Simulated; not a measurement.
# S on the Cl site in AcCl₃: how the atoms around it move

S on the Cl site in AcCl₃, a crystal with space group P6₃/m: charge state −1, in a supercell of 48 atoms. The atoms were relaxed with PBEsol.

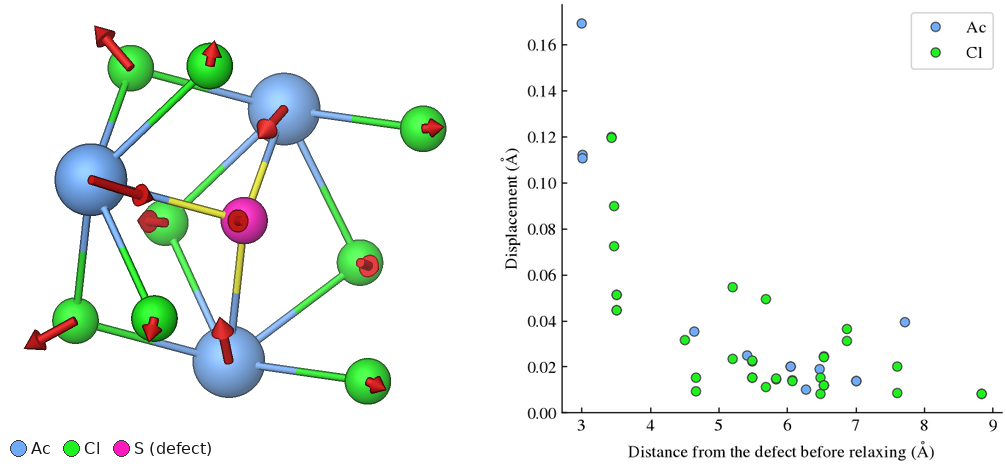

Left: the surroundings of the defect before relaxing, with arrows 9 times as long as the displacements. Right: how far each other atom moves.

The nearest neighbours of the S atom are three Ac. Their distance from it shrinks from 3.01 to 2.86 Å on average. The largest displacement of another atom is 0.17 Å; beyond 4.5 Å, half the shortest distance between a defect and its periodic image, no atom moves by more than 0.06 Å.

Run time: 75 s on 4 threads of Arm Neoverse V1, shared host (relaxation of atoms, PBEsol, Ac12SCl35, 48 atoms, charge -1, k-mesh 1×1×1, cutoff 420 eV).
